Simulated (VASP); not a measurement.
# Gap of SnS, level by level, part 2 of 5

Aim: compute the gap of SnS from the cheapest level upwards and hold each value against experiment. LASPH is on for some levels and off for others; the table marks which. The start is a cell from a database of measured crystal structures.

VASP 6.6.1, plane waves and PAW; the level of theory is named at each step.

Still holding for the runs below: Spin-orbit coupling is off here; with elements this heavy it splits and shifts levels by tenths of an eV or more.

So far, least gap on mesh and path (eV): step 2 (bands, level LDA, k 2×4×3) 0.720.

### Step 3. Bands with PBEsol, k 2×4×3

This step: PBEsol; plane waves and PAW (Sn_d, S) (VASP 6.6.1).

PBEsol restores the gradient expansion of exchange and is tuned for the cells of solids.

File INCAR:

```
SYSTEM = SnS
PREC = Accurate
ENCUT = 400
EDIFF = 1E-06
NELM = 100
ISMEAR = 0
SIGMA = 0.02
LREAL = .FALSE.
ALGO = Normal
GGA = PS
NBANDS = 61
LORBIT = 11
LWAVE = .FALSE.
LCHARG = .FALSE.
KPAR = 2
NCORE = 4
```

File POSCAR:

```
SnS
1.0
   11.2000000000      0.0000000000      0.0000000000
    0.0000000000      3.9870000000      0.0000000000
    0.0000000000      0.0000000000      4.3340000000
Sn S
4 4
Direct
    0.1194000000      0.2500000000      0.1198000000
    0.3806000000      0.7500000000      0.6198000000
    0.6194000000      0.2500000000      0.3802000000
    0.8806000000      0.7500000000      0.8802000000
    0.8508000000      0.2500000000      0.4793000000
    0.6492000000      0.7500000000      0.9793000000
    0.3508000000      0.2500000000      0.0207000000
    0.1492000000      0.7500000000      0.5207000000
```

File KPOINTS:

```
Automatic mesh
0
Gamma
2 4 3
0 0 0
```

File KPOINTS_OPT:

```
Line mode
12
Line-mode
Reciprocal
  0.00000000   0.00000000   0.00000000 GAMMA
  0.00000000   0.50000000   0.00000000 X

  0.00000000   0.50000000   0.00000000 X
  0.00000000   0.50000000   0.50000000 S

  0.00000000   0.50000000   0.50000000 S
  0.00000000   0.00000000   0.50000000 Y

  0.00000000   0.00000000   0.50000000 Y
  0.00000000   0.00000000   0.00000000 GAMMA

  0.00000000   0.00000000   0.00000000 GAMMA
  0.50000000   0.00000000   0.00000000 Z

  0.50000000   0.00000000   0.00000000 Z
  0.50000000   0.50000000   0.00000000 U

  0.50000000   0.50000000   0.00000000 U
  0.50000000   0.50000000   0.50000000 R

  0.50000000   0.50000000   0.50000000 R
  0.50000000   0.00000000   0.50000000 T

  0.50000000   0.00000000   0.50000000 T
  0.50000000   0.00000000   0.00000000 Z

  0.00000000   0.00000000   0.50000000 Y
  0.50000000   0.00000000   0.50000000 T

  0.50000000   0.50000000   0.00000000 U
  0.00000000   0.50000000   0.00000000 X

  0.00000000   0.50000000   0.50000000 S
  0.50000000   0.50000000   0.50000000 R
```

PAW data sets: Sn_d and S (PBE family, release 64).

Run with:

```
mpirun -np 8 vasp_std
```

Numbers of over 12 decimals in the logs are rounded to 6 here.

Output:

```text
[banner, memory and clock lines left out]
running    8 mpi-ranks, on    1 nodes
 distrk:  each k-point on    4 cores,    2 groups
 distr:  one band on    4 cores,    1 groups

 POSCAR found type information on POSCAR SnS
 POSCAR found :  2 types and       8 ions
 [... a notice as in an earlier step ...]

 LDA part: xc-table for (Slater+PW92), standard interpolation
 POSCAR, INCAR and KPOINTS ok, starting setup
 FFT: planning ... GRIDC
 FFT: planning ... GRID_SOFT
 FFT: planning ... GRID
 WAVECAR not read
 entering main loop
       N       E                     dE             d eps       ncg     rms          rms(c)
DAV:   1     0.814588237335E+03    0.81459E+03   -0.30416E+04  1622   0.151E+03
DAV:   2     0.108687652735E+03   -0.70590E+03   -0.66206E+03  1480   0.471E+02
DAV:   3    -0.297868668203E+02   -0.13847E+03   -0.13280E+03  1639   0.167E+02
DAV:   4    -0.392121018101E+02   -0.94252E+01   -0.93054E+01  1760   0.465E+01
DAV:   5    -0.395059181547E+02   -0.29382E+00   -0.29346E+00  1712   0.881E+00    0.116E+01
DAV:   6    -0.384136159704E+02    0.10923E+01   -0.12695E+00  2018   0.647E+00    0.747E+00
DAV:   7    -0.384040998834E+02    0.95161E-02   -0.75963E-01  1947   0.283E+00    0.220E+00
DAV:   8    -0.383895513442E+02    0.14549E-01   -0.73088E-02  1991   0.157E+00    0.575E-01
DAV:   9    -0.383895918648E+02   -0.40521E-04   -0.97703E-03  1694   0.521E-01    0.164E-01
DAV:  10    -0.383895321392E+02    0.59726E-04   -0.85931E-04  1900   0.166E-01    0.699E-02
DAV:  11    -0.383895846966E+02   -0.52557E-04   -0.24120E-04  1888   0.597E-02    0.382E-02
DAV:  12    -0.383895771463E+02    0.75504E-05   -0.46023E-05  2065   0.320E-02    0.980E-03
DAV:  13    -0.383895775141E+02   -0.36787E-06   -0.73167E-06  1568   0.156E-02
   1 F= -.38389578E+02 E0= -.38389578E+02  d E =-.104738E-38
 Start KPOINTS_OPT (optional k-point list driver)
k-point batch [1-12\144]
       N       E                     dE             ncg
DAV:   1     0.341962069700E+04   -0.73764E+04     1627
DAV:   2    -0.505877114854E+04   -0.84784E+04     1464
DAV:   3    -0.672735183944E+04   -0.16686E+04     1670
DAV:   4    -0.684454294948E+04   -0.11719E+03     1736
DAV:   5    -0.684805655185E+04   -0.35136E+01     1742
DAV:   6    -0.684821894318E+04   -0.16239E+00     1982
DAV:   7    -0.684822506825E+04   -0.61251E-02     2070
DAV:   8    -0.684822511805E+04   -0.49793E-04     1964
DAV:   9    -0.684822511970E+04   -0.16524E-05     1302
DAV:  10    -0.684822511993E+04   -0.22967E-06     1030
[...]
k-point batch [133-144\144]
       N       E                     dE             ncg
DAV:   1     0.304455322711E+04   -0.25231E+05     1633
DAV:   2    -0.543879977559E+04   -0.84834E+04     1480
DAV:   3    -0.702509619814E+04   -0.15863E+04     1754
DAV:   4    -0.712358167793E+04   -0.98485E+02     1744
DAV:   5    -0.712647453032E+04   -0.28929E+01     1760
DAV:   6    -0.712659682707E+04   -0.12230E+00     1898
DAV:   7    -0.712660293522E+04   -0.61082E-02     2112
DAV:   8    -0.712660298113E+04   -0.45911E-04     1936
DAV:   9    -0.712660298279E+04   -0.16582E-05     1240
DAV:  10    -0.712660298301E+04   -0.21726E-06      956
```

The job ended after 71 s (8 MPI ranks of AMD EPYC 9R45, shared host; peak memory 1.4 GiB).

OUTCAR, selected parts (step 3):

```text
 Found     12 irreducible k-points:

   NELECT =      80.0000    total number of electrons

 E-fermi :   6.1583

 k-point     1 :       0.0000    0.0000    0.0000
  band No.  band energies     occupation
    ...
     36       3.9632      2.00000
     37       4.1894      2.00000
     38       4.8954      2.00000
     39       5.3014      2.00000
     40       5.5601      2.00000
     41       6.9498      0.00000
     42       8.9251      0.00000
     43       8.9639      0.00000
     44       9.0634      0.00000
     45       9.3904      0.00000
    ...

 k-point     2 :       0.5000    0.0000    0.0000
  band No.  band energies     occupation
    ...
     36       3.8088      2.00000
     37       3.9692      2.00000
     38       3.9692      2.00000
     39       5.4727      2.00000
     40       5.4727      2.00000
     41       8.6611      0.00000
     42       8.6611      0.00000
     43       8.7321      0.00000
     44       8.7321      0.00000
     45      10.0993      0.00000
    ...

  Total       -0.2466353     -1.3173847     -1.7079979      0.0000000      0.0000000      0.0000000
  in kB       -2.0417975    -10.9061144    -14.1398483      0.0000000      0.0000000      0.0000000
  external PRESSURE =      -9.0292534 kB  Pullay stress =       0.0000000 kB

 POSITION                                       TOTAL-FORCE (eV/Angst)
 -----------------------------------------------------------------------------------
      1.33728      0.99675      0.51921        -0.054840     -0.000000     -0.004378
      4.26272      2.99025      2.68621         0.054840      0.000000     -0.004378
      6.93728      0.99675      1.64779        -0.054840      0.000000      0.004378
      9.86272      2.99025      3.81479         0.054840     -0.000000      0.004378
      9.52896      0.99675      2.07729         0.159278      0.000000     -0.002018
      7.27104      2.99025      4.24429        -0.159278      0.000000     -0.002018
      3.92896      0.99675      0.08971         0.159278      0.000000      0.002018
      1.67104      2.99025      2.25671        -0.159278      0.000000      0.002018
 -----------------------------------------------------------------------------------
    total drift:                                0.000000      0.000000      0.000000

  FREE ENERGIE OF THE ION-ELECTRON SYSTEM (eV)
  ---------------------------------------------------
  free  energy   TOTEN  =       -38.3895775141 eV

  energy  without entropy=      -38.3895775141  energy(sigma->0) =      -38.38957751

 total charge
# of ion       s       p       d       tot
------------------------------------------
    1        1.333   0.755  10.010  12.098
    2        1.333   0.755  10.010  12.098
    3        1.333   0.755  10.010  12.098
    4        1.333   0.755  10.010  12.098
    5        1.350   2.316   0.000   3.666
    6        1.350   2.316   0.000   3.666
    7        1.350   2.316   0.000   3.666
    8        1.350   2.316   0.000   3.666
--------------------------------------------------
tot         10.732  12.285  40.040  63.057

[... 9 parts as in an earlier step ...]

[... 5 further parts left out ...]
```

The PAW data sets were made with PBE, which is usual practice but a small mismatch for other functionals.

This step gave:

```yaml
free_energy_toten: -38.39 eV
fermi_energy: 6.158 eV
pressure: -0.9029 GPa
least_gap_on_mesh_and_path: 0.7085 eV
least_direct_gap_on_mesh_and_path: 0.8453 eV
```

The electronic bands at the labelled points (eV, zero at the valence-band top; v1 is the highest filled band, c1 the lowest empty one):

```csv
point,v4,v3,v2,v1,c1,c2,c3,c4
Γ,-1.91,-1.20,-0.79,-0.53,0.86,2.83,2.87,2.97
X,-1.04,-1.04,-0.94,-0.94,1.19,1.19,1.61,1.61
S,-2.42,-2.42,-1.47,-1.47,2.75,2.75,2.95,2.95
Y,-1.00,-1.00,-0.12,-0.12,1.43,1.43,1.93,1.93
Γ,-1.91,-1.20,-0.79,-0.53,0.86,2.83,2.87,2.97
Z,-2.13,-2.13,-0.62,-0.62,2.57,2.57,2.64,2.64
U,-1.11,-1.11,-1.11,-1.11,1.58,1.58,1.58,1.58
R,-1.66,-1.66,-1.66,-1.66,2.58,2.58,2.58,2.58
T,-0.78,-0.78,-0.07,-0.07,1.38,1.38,1.87,1.87
Z,-2.13,-2.13,-0.62,-0.62,2.57,2.57,2.64,2.64
jump to Y,-1.00,-1.00,-0.12,-0.12,1.43,1.43,1.93,1.93
T,-0.78,-0.78,-0.07,-0.07,1.38,1.38,1.87,1.87
jump to U,-1.11,-1.11,-1.11,-1.11,1.58,1.58,1.58,1.58
X,-1.04,-1.04,-0.94,-0.94,1.19,1.19,1.61,1.61
jump to S,-2.42,-2.42,-1.47,-1.47,2.75,2.75,2.95,2.95
R,-1.66,-1.66,-1.66,-1.66,2.58,2.58,2.58,2.58
```

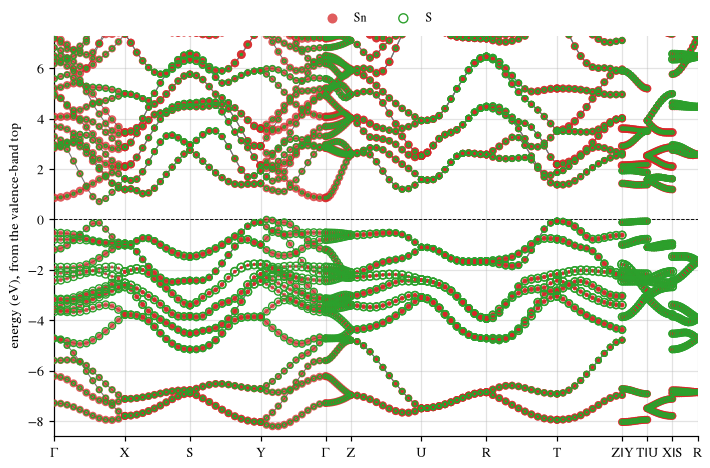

Electronic bands along the path; dots are coloured as in the legend, and their area grows with the weight.

Force by atom:

| atom | x (eV/Å) | y (eV/Å) | z (eV/Å) | size |
| --- | --- | --- | --- | --- |
| Sn1 | -0.055 | 0.000 | -0.004 | 0.055 |
| Sn2 | 0.055 | 0.000 | -0.004 | 0.055 |
| Sn3 | -0.055 | 0.000 | 0.004 | 0.055 |
| Sn4 | 0.055 | 0.000 | 0.004 | 0.055 |
| S5 | 0.159 | 0.000 | -0.002 | 0.159 |
| S6 | -0.159 | 0.000 | -0.002 | 0.159 |
| S7 | 0.159 | 0.000 | 0.002 | 0.159 |
| S8 | -0.159 | 0.000 | 0.002 | 0.159 |

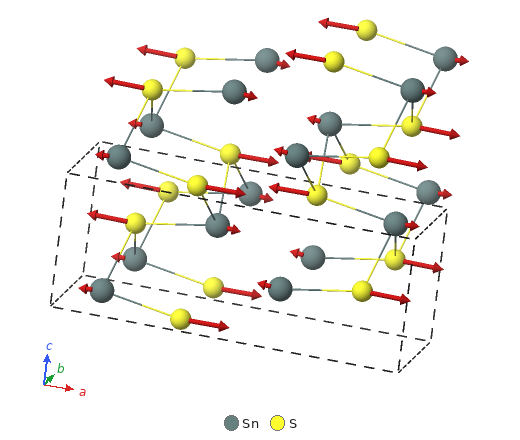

Force as arrows, the longest 0.159 eV/Å. 1×2×2 cells are drawn.

The gap is 0.71 eV, indirect. Against LDA that is -0.01 eV; the cost is about the same.

### Step 4. Bands with PBE, k 2×4×3

This step: PBE; plane waves and PAW (Sn_d, S) (VASP 6.6.1).

PBE, the usual starting point, adds the gradient of the density.

INCAR, as its differences from that of step 3:

```diff
@@ -9,3 +9,3 @@
 ALGO = Normal
-GGA = PS
+GGA = PE
 NBANDS = 61
```

POSCAR is that of step 3.

KPOINTS is that of step 3.

KPOINTS_OPT is that of step 3.

Run with:

```
mpirun -np 8 vasp_std
```

Output:

```text
[banner, memory and clock lines left out]
running    8 mpi-ranks, on    1 nodes
[...]
LDA part: xc-table for (Slater+PW92), standard interpolation
 POSCAR, INCAR and KPOINTS ok, starting setup
[...]
entering main loop
       N       E                     dE             d eps       ncg     rms          rms(c)
DAV:   1     0.818306943246E+03    0.81831E+03   -0.30481E+04  1648   0.151E+03
DAV:   2     0.111601799002E+03   -0.70671E+03   -0.66262E+03  1488   0.474E+02
DAV:   3    -0.271985715388E+02   -0.13880E+03   -0.13322E+03  1660   0.167E+02
DAV:   4    -0.364500191659E+02   -0.92514E+01   -0.91477E+01  1752   0.463E+01
[...]
DAV:  12    -0.354250976112E+02    0.15983E-04   -0.43564E-05  1945   0.301E-02    0.120E-02
DAV:  13    -0.354251022948E+02   -0.46837E-05   -0.12127E-05  1448   0.144E-02    0.628E-03
DAV:  14    -0.354251021275E+02    0.16730E-06   -0.50435E-07   984   0.531E-03
   1 F= -.35425102E+02 E0= -.35425102E+02  d E =-.798165E-31
 Start KPOINTS_OPT (optional k-point list driver)
k-point batch [1-12\144]
       N       E                     dE             ncg
DAV:   1     0.350151239997E+04   -0.72945E+04     1635
DAV:   2    -0.498861609016E+04   -0.84901E+04     1464
DAV:   3    -0.665863315466E+04   -0.16700E+04     1646
DAV:   4    -0.677605311138E+04   -0.11742E+03     1736
[...]
DAV:   8    -0.677974184153E+04   -0.47427E-04     1993
DAV:   9    -0.677974184299E+04   -0.14570E-05     1265
DAV:  10    -0.677974184319E+04   -0.20508E-06     1075
[...]
k-point batch [133-144\144]
       N       E                     dE             ncg
DAV:   1     0.315287477601E+04   -0.25123E+05     1641
DAV:   2    -0.536231122559E+04   -0.85152E+04     1480
DAV:   3    -0.695289694235E+04   -0.15906E+04     1746
DAV:   4    -0.705081863267E+04   -0.97922E+02     1752
[...]
DAV:   8    -0.705379340891E+04   -0.41617E-04     1938
DAV:   9    -0.705379341021E+04   -0.12983E-05     1200
DAV:  10    -0.705379341041E+04   -0.19732E-06     1001
```

Run time: 67 s. Hardware: 8 MPI ranks; peak memory 1.4 GiB.

From OUTCAR (step 4):

```text
  Total        3.4317988      2.4308192      1.9952770      0.0000000      0.0000000      0.0000000
  in kB       28.4105232     20.1238035     16.5181202      0.0000000      0.0000000      0.0000000
  external PRESSURE =      21.6841490 kB  Pullay stress =       0.0000000 kB

 POSITION                                       TOTAL-FORCE (eV/Angst)
 -----------------------------------------------------------------------------------
      1.33728      0.99675      0.51921        -0.123284      0.000000     -0.052376
      4.26272      2.99025      2.68621         0.123284     -0.000000     -0.052376
      6.93728      0.99675      1.64779        -0.123284      0.000000      0.052376
      9.86272      2.99025      3.81479         0.123284      0.000000      0.052376
      9.52896      0.99675      2.07729         0.191691      0.000000     -0.047402
      7.27104      2.99025      4.24429        -0.191691      0.000000     -0.047402
      3.92896      0.99675      0.08971         0.191691      0.000000      0.047402
      1.67104      2.99025      2.25671        -0.191691      0.000000      0.047402
 -----------------------------------------------------------------------------------
    total drift:                                0.000000      0.000000      0.000000

  FREE ENERGIE OF THE ION-ELECTRON SYSTEM (eV)
  ---------------------------------------------------
  free  energy   TOTEN  =       -35.4251021275 eV

  energy  without entropy=      -35.4251021275  energy(sigma->0) =      -35.42510213

[... 2 parts as in an earlier step ...]

[... 1 further part left out ...]
[key lines of the parts left out:]
E-fermi :   6.2720
```

At this level the cell is under a pressure of 2.2 GPa, so at these settings it is away from equilibrium.

The electronic bands at the labelled points (eV, zero at the valence-band top; v1 is the highest filled band, c1 the lowest empty one):

```csv
point,v4,v3,v2,v1,c1,c2,c3,c4
Γ,-1.94,-1.21,-0.81,-0.55,0.91,2.91,2.95,3.02
X,-1.04,-1.04,-0.95,-0.95,1.25,1.25,1.65,1.65
S,-2.42,-2.42,-1.48,-1.48,2.79,2.79,2.97,2.97
Y,-0.99,-0.99,-0.11,-0.11,1.48,1.48,1.97,1.97
Γ,-1.94,-1.21,-0.81,-0.55,0.91,2.91,2.95,3.02
Z,-2.15,-2.15,-0.64,-0.64,2.63,2.63,2.69,2.69
U,-1.10,-1.10,-1.10,-1.10,1.63,1.63,1.63,1.63
R,-1.68,-1.68,-1.68,-1.68,2.63,2.63,2.63,2.63
T,-0.79,-0.79,-0.07,-0.07,1.43,1.43,1.92,1.92
Z,-2.15,-2.15,-0.64,-0.64,2.63,2.63,2.69,2.69
jump to Y,-0.99,-0.99,-0.11,-0.11,1.48,1.48,1.97,1.97
T,-0.79,-0.79,-0.07,-0.07,1.43,1.43,1.92,1.92
jump to U,-1.10,-1.10,-1.10,-1.10,1.63,1.63,1.63,1.63
X,-1.04,-1.04,-0.95,-0.95,1.25,1.25,1.65,1.65
jump to S,-2.42,-2.42,-1.48,-1.48,2.79,2.79,2.97,2.97
R,-1.68,-1.68,-1.68,-1.68,2.63,2.63,2.63,2.63
```

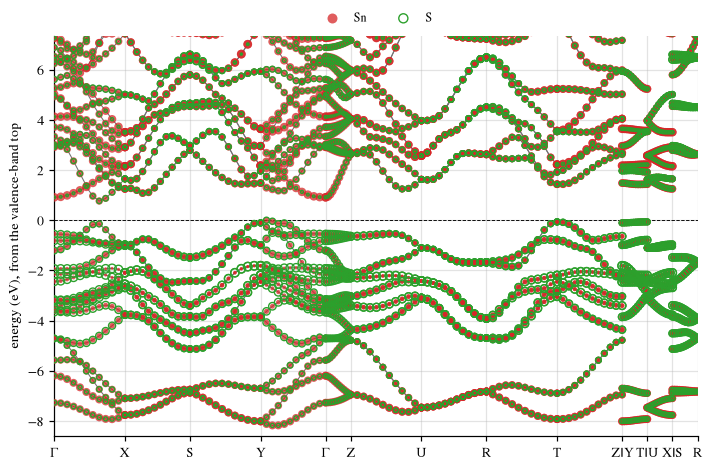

Electronic bands along the path; dots are coloured as in the legend, and their area grows with the weight.

The gap is 0.77 eV, indirect. Against LDA that is +0.05 eV; the cost is about the same.

(Continued in part 3 of 5.)

[Lines on the potential files, build, host, timing and source positions are cut from VASP's logs without a mark.]

[Logs are printed without paths, hosts, clocks, repeated set-up lines and the standing remarks that a program may print on its own settings, such as how far it seeks lower states.]

[Hosts, paths, dates, database ids (printed as entryN), source tags and the programs' standing remarks are cut or masked in the printed files.]

[A measured line is paired with the nearest computed mode of its activity, which favours agreement.]

[In band tables of VASP the shares of atoms and orbitals are scaled to a sum of 1 inside the atoms' spheres.]
